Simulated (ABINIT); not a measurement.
**Beyond one shot: K2Se (Fm-3m)**

Aim: iterate the self-energy on K2Se (Fm-3m) and follow the gap from cycle to cycle.

Calculated with ABINIT 10.8.3; LDA and many-body steps on it, plane waves.

## 1. The structure

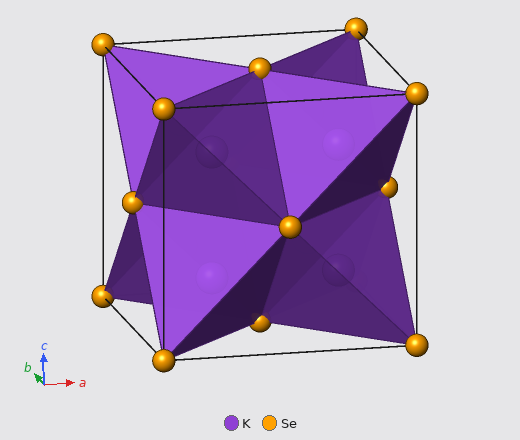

Start, viewed slightly off an axis; potassium purple, selenium orange. This picture shows the conventional cell, with its axes. Some periodic images of atoms are drawn too.

Structure file:

```cif
data_structure
_symmetry_space_group_name_H-M 'P 1'
_symmetry_Int_Tables_number 1
_cell_length_a 5.4278
_cell_length_b 5.4278
_cell_length_c 5.4278
_cell_angle_alpha 60.000
_cell_angle_beta 60.000
_cell_angle_gamma 60.000
_cell_volume 113.07
loop_
_atom_site_label
_atom_site_type_symbol
_atom_site_fract_x
_atom_site_fract_y
_atom_site_fract_z
_atom_site_occupancy
K1 K 0.25000 0.25000 0.25000 1
K2 K 0.75000 0.75000 0.75000 1
Se3 Se 0.00000 0.00000 0.00000 1
```

The cell and positions come from the Crystallography Open Database and are kept as given unless a step says otherwise.

## 2. Empty states on the mesh, 2×2×2 mesh, 103 bands

This step: ABINIT 10.8.3; DFT, LDA, plane waves, norm-conserving pseudopotentials.

The sums over transitions need many empty states on a uniform mesh; this step solves for them.

File run.abi:

```
acell 3*1.0 Angstrom
rprim 
  0.000000000000 3.838000000000 3.838000000000
  3.838000000000 0.000000000000 3.838000000000
  3.838000000000 3.838000000000 0.000000000000
ntypat 2
znucl 19 34
natom 3
typat 1 1 2
xred 
  0.250000000000 0.250000000000 0.250000000000
  0.750000000000 0.750000000000 0.750000000000
  0.000000000000 0.000000000000 0.000000000000
pp_dirpath "pseudos"
pseudos "K.upf, Se.upf"
ecut 48
ngkpt 2 2 2
nshiftk 1
shiftk 0 0 0
kptopt 1
chksymbreak 0
iscf -2
irdden 1
istwfk *1
nband 103
nbdbuf 8
tolwfr 1e-09
nstep 60
prtvol 0
indata_prefix "in"
outdata_prefix "out"
tmpdata_prefix "tmp"
```

Command:

```console
OMP_NUM_THREADS=1 mpirun -n 3 abinit run.abi > log
```

Numbers of over 12 decimals in the logs are rounded to 6 here.

Output:

```text
.Version 10.8.3 of ABINIT. v10.8.2 released Aug 2026.

 Symmetries : space group Fm -3 m (#225); Bravais cF (face-center cubic)
[... echo of the input left out ...]
== DATASET  1 ==================================================================
-   mpi_nproc: 3, omp_nthreads: 1 (-1 if OMP is not activated)

--- !DatasetInfo
iteration_state: {dtset: 1, }
dimensions: {natom: 3, nkpt: 3, mband: 103, nsppol: 1, nspinor: 1, nspden: 1, mpw: 12150, }
cutoff_energies: {ecut:  48.0, pawecutdg:  -1.0, }
[...]
1.26891    1.26891    1.28478    1.28478    1.32245    1.43660    1.44050    1.44050
   1.44182    1.44182    1.44182    1.54848    1.54848    1.54848    1.57473    1.57473
   1.57473    1.58510    1.58510    1.58513    1.60212    1.60213    1.60329
 prteigrs : prtvol=0 or 1, do not print more k-points.

== END DATASET(S) ==============================================================
================================================================================

 -outvars: echo values of variables after computation  --------
            nband         103
             nkpt           3
          spgroup         225
 [... the other variables as echoed above ...]

 Calculation completed.
```

The job ended after 46 s (3 MPI ranks of Arm Neoverse V1, shared host; peak memory 0.36 GiB; 2.3 min of CPU time).

This step gave:

```
gap                                                           : 1.896 eV
k of the valence top                                          : 0.5, 0.5, 0
k of the conduction bottom                                    : 0, 0, 0
least direct gap                                              : 2.037 eV
k points computed                                             : 3
lowest point of the top converged band, above the valence top : 37.98 eV
```

On this mesh the gap is 1.896 eV.

The density comes from a self-consistent run that is not shown.

## 3. Screening, 2×2×2 mesh, 95 bands, screening to 106.1 eV

The RPA dielectric matrix is built and inverted for each q.

This step: RPA screening on LDA, plane waves, norm-conserving pseudopotentials.

run.abi: that of step 2 with these lines changed.

```diff
@@ -21,10 +21,11 @@
 chksymbreak 0
-iscf -2
-irdden 1
 istwfk *1
-nband 103
-nbdbuf 8
-tolwfr 1e-09
-nstep 60
-prtvol 0
+occopt 1
+irdwfk 1
+optdriver 3
+nband 95
+ecuteps 3.9
+inclvkb 2
+awtr 1
+symchi 1
 indata_prefix "in"
```

Command:

```console
OMP_NUM_THREADS=1 mpirun -n 4 abinit run.abi > log
```

Output:

```text
.Version 10.8.3 of ABINIT. v10.8.2 released Aug 2026.

 Symmetries : space group Fm -3 m (#225); Bravais cF (face-center cubic)
[... echo of the input left out ...]
== DATASET  1 ==================================================================
-   mpi_nproc: 4, omp_nthreads: 1 (-1 if OMP is not activated)

--- !DatasetInfo
iteration_state: {dtset: 1, }
dimensions: {natom: 3, nkpt: 3, mband: 95, nsppol: 1, nspinor: 1, nspden: 1, mpw: 12150, }
cutoff_energies: {ecut:  48.0, pawecutdg:  -1.0, }
electrons: {nelect:   4.20000000E+01, charge:   0.00000000E+00, occopt:   1.00000000E+00, tsmear:   1.00000000E-02, }

 SCREENING: Calculation of the susceptibility and dielectric matrices

 Based on a program developped by R.W. Godby, V. Olevano, G. Onida, and L. Reining.
 Incorporated in ABINIT by V. Olevano, G.-M. Rignanese, and M. Torrent.
.Using double precision arithmetic ; gwpc =  8

[... cell and pseudopotentials left out ...]
--------------------------------------------------------------------------------

 ==== K-mesh for the wavefunctions ====
 Number of points in the irreducible wedge :     3
[... list of points left out ...]
 Together with 48 symmetry operations and time-reversal symmetry
 yields     8 points in the full Brillouin Zone.

 ==== Q-mesh for the screening function ====
 Number of points in the irreducible wedge :     3
[... list of points left out ...]
 Together with 48 symmetry operations and time-reversal symmetry
 yields     8 points in the full Brillouin Zone.

 setmesh: FFT mesh size selected  =    45x   45x   45
          total number of points  =        91125

 vcoul_init : cutoff-mode = AUXILIARY_FUNCTION
 q-points for optical limit:   1
     1)      0.000010    0.000020    0.000030

- screening: taking advantage of time-reversal symmetry
- Maximum band index for partially occupied states nbvw = 21
- Remaining bands to be divided among processors   nbcw = 74
- Number of bands treated by each node ~18

 Number of electrons calculated from density =   42.0000; Expected =   42.0000
 average of density, n =  0.055044
 r_s =    1.6308
 omega_plasma =   22.6313 [eV]

 calculating chi0 at frequencies [eV] :
  1    0.000000E+00    0.000000E+00
  2    0.000000E+00    2.263130E+01

--------------------------------------------------------------------------------
  q-point number  1        q = ( 0.000000, 0.000000, 0.000000) [r.l.u.]
--------------------------------------------------------------------------------
[... chi0 elements left out ...]
 For q-point:  0.000010 0.000020 0.000030
  dielectric constant =   4.5333
  dielectric constant without local fields =   5.5602

  Average fulfillment of the sum rule on Im[epsilon] for q-point    1 :     37.36  [%]
[... wings left out ...]
  q-point number  2        q = ( 0.500000, 0.000000, 0.000000) [r.l.u.]
--------------------------------------------------------------------------------
[... chi0 elements left out ...]
  Average fulfillment of the sum rule on Im[epsilon] for q-point    2 :     41.45  [%]

 [... 1 further q-points ...]
```

Run time: 18 s. Hardware: 4 MPI ranks; peak memory 1.3 GiB.

Numbers from this step:

* ε∞ with local fields, on this mesh, along the program's q direction: 4.533
* the same without local fields: 5.560
* plasma frequency: 22.63 eV
* plane waves in the screening matrix: 283

Local fields lower ε∞ by 18 %. On a Γ-centred mesh this coarse the value itself is usually too large, while a short band sum pulls it down.

## 4. G0W0

The self-energy is evaluated for the states that the input lists, and the levels follow from it, in one-shot runs by the linearised quasiparticle equation.

This step: G0W0 on LDA, plane waves, norm-conserving pseudopotentials.

run.abi: that of step 3 with these lines changed.

```diff
@@ -24,8 +24,17 @@
 irdwfk 1
-optdriver 3
+optdriver 4
 nband 95
+gwcalctyp 0
+ecutsigx 48
+symsigma 1
+nkptgw 2
+kptgw 
+  0.5000000000 0.5000000000 0.0000000000
+  0.0000000000 0.0000000000 0.0000000000
+bdgw 
+  20 23
+  19 24
 ecuteps 3.9
-inclvkb 2
-awtr 1
-symchi 1
+irdscr 1
+ppmodel 1
 indata_prefix "in"
```

Output:

```text
.Version 10.8.3 of ABINIT. v10.8.2 released Aug 2026.

 Symmetries : space group Fm -3 m (#225); Bravais cF (face-center cubic)
[... echo of the input left out ...]
== DATASET  1 ==================================================================
-   mpi_nproc: 4, omp_nthreads: 1 (-1 if OMP is not activated)

--- !DatasetInfo
iteration_state: {dtset: 1, }
dimensions: {natom: 3, nkpt: 3, mband: 95, nsppol: 1, nspinor: 1, nspden: 1, mpw: 12150, }
cutoff_energies: {ecut:  48.0, pawecutdg:  -1.0, }
electrons: {nelect:   4.20000000E+01, charge:   0.00000000E+00, occopt:   1.00000000E+00, tsmear:   1.00000000E-02, }

 SIGMA: Calculation of the GW corrections

 Based on a program developped by R.W. Godby, V. Olevano, G. Onida, and L. Reining.
 Incorporated in ABINIT by V. Olevano, G.-M. Rignanese, and M. Torrent.
.Using double precision arithmetic ; gwpc =  8

[... cell and pseudopotentials left out ...]
--------------------------------------------------------------------------------

 ==== K-mesh for the wavefunctions ====
 Number of points in the irreducible wedge :     3
[... list of points left out ...]
 Together with 48 symmetry operations and time-reversal symmetry
 yields     8 points in the full Brillouin Zone.

 ==== Q-mesh for screening function ====
 Number of points in the irreducible wedge :     3
[... list of points left out ...]
 Together with 48 symmetry operations and time-reversal symmetry
 yields     8 points in the full Brillouin Zone.

 vcoul_init : cutoff-mode = AUXILIARY_FUNCTION
 q-points for optical limit:   1
     1)      0.000010    0.000020    0.000030
 setmesh: FFT mesh size selected  =    64x   64x   64
          total number of points  =       262144

 Number of electrons calculated from density =   42.0000; Expected =   42.0000
 average of density, n =  0.055044
 r_s =    1.6308
 omega_plasma =   22.6313 [eV]

 === KS Band Gaps ===
  >>>> For spin  1
   Minimum direct gap =   2.0370 [eV], located at k-point      :   0.0000  0.0000  0.0000
   Fundamental gap    =   1.8954 [eV], Top of valence bands at :   0.5000  0.5000  0.0000
                                       Bottom of conduction at :   0.0000  0.0000  0.0000
 SIGMA fundamental parameters:
 PLASMON POLE MODEL  1
 number of plane-waves for SigmaX                12039
 number of plane-waves for SigmaC and W            283
 number of plane-waves for wavefunctions         12039
 number of bands                                    95
 number of independent spin polarizations            1
 number of spinorial components                      1
 number of k-points in IBZ                           3
 number of q-points in IBZ                           3
 number of symmetry operations                      48
 number of k-points in BZ                            8
 number of q-points in BZ                            8
 number of frequencies for dSigma/dE                 9
 frequency step for dSigma/dE [eV]                0.25
 number of omega for Sigma on real axis              0
 max omega for Sigma on real axis  [eV]           0.00
 zcut for avoiding poles [eV]                     0.10

 EPSILON^-1 parameters (SCR file):
 dimension of the eps^-1 matrix on file            283
 dimension of the eps^-1 matrix used               283
 number of plane-waves for wavefunctions         12039
 number of bands                                    95
 number of q-points in IBZ                           3
 number of frequencies                               2
 number of real frequencies                          1
 number of imag frequencies                          1

 matrix elements of self-energy operator (all in [eV])

 Perturbative Calculation

--- !SelfEnergy_ee
iteration_state: {dtset: 1, }
kpoint     : [   0.500,    0.500,    0.000, ]
spin       : 1
KS_gap     :    3.186
QP_gap     :    4.254
Delta_QP_KS:    1.067
data: !SigmaeeData |
     Band     E0 <VxcDFT>   SigX SigC(E0)      Z dSigC/dE  Sig(E)    E-E0       E
       20   1.333 -12.865 -15.166   1.897   0.794  -0.259 -13.186  -0.322   1.011
       21   1.333 -12.865 -15.166   1.897   0.794  -0.259 -13.186  -0.322   1.011
       22   4.519  -6.138  -2.411  -2.837   0.838  -0.193  -5.392   0.746   5.265
       23   6.073  -8.433  -3.605  -3.077   0.830  -0.205  -6.980   1.453   7.526

--- !SelfEnergy_ee
iteration_state: {dtset: 1, }
kpoint     : [   0.000,    0.000,    0.000, ]
spin       : 1
KS_gap     :    2.037
QP_gap     :    3.214
Delta_QP_KS:    1.177
data: !SigmaeeData |
     Band     E0 <VxcDFT>   SigX SigC(E0)      Z dSigC/dE  Sig(E)    E-E0       E
       19   1.191 -12.522 -14.767   1.877   0.793  -0.261 -12.814  -0.292   0.899
       20   1.191 -12.522 -14.767   1.877   0.793  -0.261 -12.814  -0.292   0.899
       21   1.191 -12.522 -14.767   1.877   0.793  -0.261 -12.814  -0.292   0.899
       22   3.228  -7.106  -3.228  -2.819   0.836  -0.196  -6.220   0.886   4.114
       23   6.490  -8.961  -3.837  -3.058   0.831  -0.204  -7.245   1.716   8.205
       24   6.490  -8.961  -3.837  -3.058   0.831  -0.204  -7.245   1.716   8.205

== END DATASET(S) ==============================================================
================================================================================

 -outvars: echo values of variables after computation  --------
           etotal      0.0000000000E+00
            nband          95
             nkpt           3
          spgroup         225
 [... the other variables as echoed above ...]

 Calculation completed.
```

Run time: 8.7 s. Hardware: 4 MPI ranks; peak memory 1.2 GiB; 34 s of CPU time.

This step gave:

```yaml
g0w0_gap_on_the_points_computed: 3.103 eV
starting_gap_on_the_mesh: 1.896 eV
k_of_the_valence_top: 0.5, 0.5, 0
k_of_the_conduction_bottom: 0, 0, 0
z_at_the_valence_top: 0.794
z_at_the_conduction_bottom: 0.836
least_direct_g0w0_gap_on_the_computed_points: 3.215 eV
```

The gap on the mesh goes from 1.90 eV to 3.10 eV, a correction of +1.21 eV.

## 5. evGW0, cycle 1

This step: evGW0 on LDA, plane waves, norm-conserving pseudopotentials.

run.abi: that of step 4 with these lines changed.

```diff
@@ -26,12 +26,14 @@
 nband 95
-gwcalctyp 0
+gwcalctyp 10
 ecutsigx 48
 symsigma 1
-nkptgw 2
+nkptgw 3
 kptgw 
+  0.0000000000 0.0000000000 0.0000000000
+  0.5000000000 0.0000000000 0.0000000000
   0.5000000000 0.5000000000 0.0000000000
-  0.0000000000 0.0000000000 0.0000000000
 bdgw 
-  20 23
-  19 24
+  19 27
+  19 27
+  19 27
 ecuteps 3.9
```

Output:

```text
.Version 10.8.3 of ABINIT. v10.8.2 released Aug 2026.

 Symmetries : space group Fm -3 m (#225); Bravais cF (face-center cubic)
[... echo of the input left out ...]
== DATASET  1 ==================================================================
-   mpi_nproc: 4, omp_nthreads: 1 (-1 if OMP is not activated)

--- !DatasetInfo
iteration_state: {dtset: 1, }
dimensions: {natom: 3, nkpt: 3, mband: 95, nsppol: 1, nspinor: 1, nspden: 1, mpw: 12150, }
cutoff_energies: {ecut:  48.0, pawecutdg:  -1.0, }
electrons: {nelect:   4.20000000E+01, charge:   0.00000000E+00, occopt:   1.00000000E+00, tsmear:   1.00000000E-02, }

 SIGMA: Calculation of the GW corrections

 Based on a program developped by R.W. Godby, V. Olevano, G. Onida, and L. Reining.
 Incorporated in ABINIT by V. Olevano, G.-M. Rignanese, and M. Torrent.
.Using double precision arithmetic ; gwpc =  8

[... cell and pseudopotentials left out ...]
--------------------------------------------------------------------------------

 ==== K-mesh for the wavefunctions ====
 Number of points in the irreducible wedge :     3
[... list of points left out ...]
 Together with 48 symmetry operations and time-reversal symmetry
 yields     8 points in the full Brillouin Zone.

 ==== Q-mesh for screening function ====
 Number of points in the irreducible wedge :     3
[... list of points left out ...]
 Together with 48 symmetry operations and time-reversal symmetry
 yields     8 points in the full Brillouin Zone.

 vcoul_init : cutoff-mode = AUXILIARY_FUNCTION
 q-points for optical limit:   1
     1)      0.000010    0.000020    0.000030
 setmesh: FFT mesh size selected  =    64x   64x   64
          total number of points  =       262144

 Number of electrons calculated from density =   42.0000; Expected =   42.0000
[...]
--- !SelfEnergy_ee
iteration_state: {dtset: 1, }
kpoint     : [   0.500,    0.000,    0.000, ]
spin       : 1
KS_gap     :    4.305
QP_gap     :    5.706
Delta_QP_KS:    1.401
data: !SigmaeeData |
     Band     E_DFT   <VxcDFT>   E(N-1)  <Hhartree>   SigX  SigC[E(N-1)]    Z     dSigC/dE  Sig[E(N)]  DeltaE  E(N)_pert E(N)_diago
[...]
--- !SelfEnergy_ee
iteration_state: {dtset: 1, }
kpoint     : [   0.500,    0.500,    0.000, ]
spin       : 1
KS_gap     :    3.186
QP_gap     :    4.254
Delta_QP_KS:    1.067
data: !SigmaeeData |
     Band     E_DFT   <VxcDFT>   E(N-1)  <Hhartree>   SigX  SigC[E(N-1)]    Z     dSigC/dE  Sig[E(N)]  DeltaE  E(N)_pert E(N)_diago
[...]
26     8.354    -8.457     8.354    16.811    -3.320    -3.343     0.822    -0.217    -6.983     1.474     9.828    10.148
       27     8.354    -8.457     8.354    16.811    -3.320    -3.343     0.822    -0.217    -6.983     1.474     9.828    10.148

 New Fermi energy :        9.584441E-02 Ha ,    2.608059E+00 eV

 === QP Band Gaps ===
  >>>> For spin  1
   Minimum direct gap =   3.4639 [eV], located at k-point      :   0.0000  0.0000  0.0000
   Fundamental gap    =   3.3579 [eV], Top of valence bands at :   0.5000  0.0000  0.0000
                                       Bottom of conduction at :   0.0000  0.0000  0.0000

 writing QP data on file : out_QPS

 Convergence of QP corrections
 >>>>> For spin  1 <<<<<
.  kptgw no:  1; Maximum DeltaE = (   0.000   0.000) for band index:  6
.  kptgw no:  2; Maximum DeltaE = (   0.000   0.000) for band index:  8
.  kptgw no:  3; Maximum DeltaE = (   1.716  -0.000) for band index:  6

== END DATASET(S) ==============================================================
================================================================================

 -outvars: echo values of variables after computation  --------
           etotal      0.0000000000E+00
            nband          95
             nkpt           3
          spgroup         225
 [... the other variables as echoed above ...]

 Calculation completed.
```

Wall time 18 s (4 MPI ranks); peak memory 1.7 GiB; 73 s of CPU time.

Numbers from this step:

```
quasiparticle gap on the points computed              : 3.358 eV
gap of the density functional on the mesh             : 1.896 eV
k of the valence top                                  : 0.5, 0, 0
k of the conduction bottom                            : 0, 0, 0
Z at the valence top                                  : 0.794
Z at the conduction bottom                            : 0.836
least direct quasiparticle gap on the computed points : 3.464 eV
```

Against G0W0 in ABINIT (2×2×2 mesh, 95 bands, screening to 106.1 eV, Godby-Needs plasmon pole), the gap moves by +0.255 eV. This first cycle still uses the starting levels; it takes the full correction, at all points of the mesh, and its linearised value is 3.103 eV.

## 6. evGW0, cycle 2

The corrected levels of the last cycle go back in.

run.abi: that of step 5 with these lines changed.

```diff
@@ -41,2 +41,3 @@
 ppmodel 1
+irdqps 1
 indata_prefix "in"
```

Output:

```text
.Version 10.8.3 of ABINIT. v10.8.2 released Aug 2026.

 Symmetries : space group Fm -3 m (#225); Bravais cF (face-center cubic)
[... echo of the input left out ...]
== DATASET  1 ==================================================================
-   mpi_nproc: 4, omp_nthreads: 1 (-1 if OMP is not activated)

--- !DatasetInfo
iteration_state: {dtset: 1, }
dimensions: {natom: 3, nkpt: 3, mband: 95, nsppol: 1, nspinor: 1, nspden: 1, mpw: 12150, }
cutoff_energies: {ecut:  48.0, pawecutdg:  -1.0, }
[...]
Convergence of QP corrections
 >>>>> For spin  1 <<<<<
.  kptgw no:  1; Maximum DeltaE = (   0.000   0.000) for band index:  6
.  kptgw no:  2; Maximum DeltaE = (   0.000   0.000) for band index:  8
.  kptgw no:  3; Maximum DeltaE = (  -0.136  -0.003) for band index:  7

== END DATASET(S) ==============================================================
================================================================================

 -outvars: echo values of variables after computation  --------
           etotal      0.0000000000E+00
            nband          95
             nkpt           3
          spgroup         225
 [... the other variables as echoed above ...]

 Calculation completed.
```

It took 18 s on 4 MPI ranks; peak memory 1.7 GiB; 74 s of CPU time.

This step gave:

```yaml
quasiparticle_gap_on_the_points_computed: 3.271 eV
gap_of_the_density_functional_on_the_mesh: 1.896 eV
k_of_the_valence_top: 0.5, 0.5, 0
k_of_the_conduction_bottom: 0, 0, 0
least_direct_quasiparticle_gap_on_the_computed_points: 3.382 eV
```

Against the cycle before, the gap moves by −0.087 eV.

(Part 1 of 3 ends here.)

[Paths, hosts, dates, memory and timing lines, banners, echoed tables and standing remarks are left out of the program output.]

[Logs are printed without paths, hosts, clocks, repeated set-up lines and the standing remarks that a program may print on its own settings, such as how far it seeks lower states.]

[Runs of the session that timed out or met a known fault of the program may be left out.]

[Hosts, paths, dates, database ids (printed as entryN), source tags and the programs' standing remarks are cut or masked in the printed files.]

[G0W0 gaps are taken among the corrected bands and points alone; a level outside them can change the order at an edge.]

[Where the unnamed code stands beside ABINIT at settings called matched, ABINIT's density can come from a denser mesh and the files from another edition; pairs whose starting gaps differed by over 0.03 eV were left out, so agreement reads better than it is.]
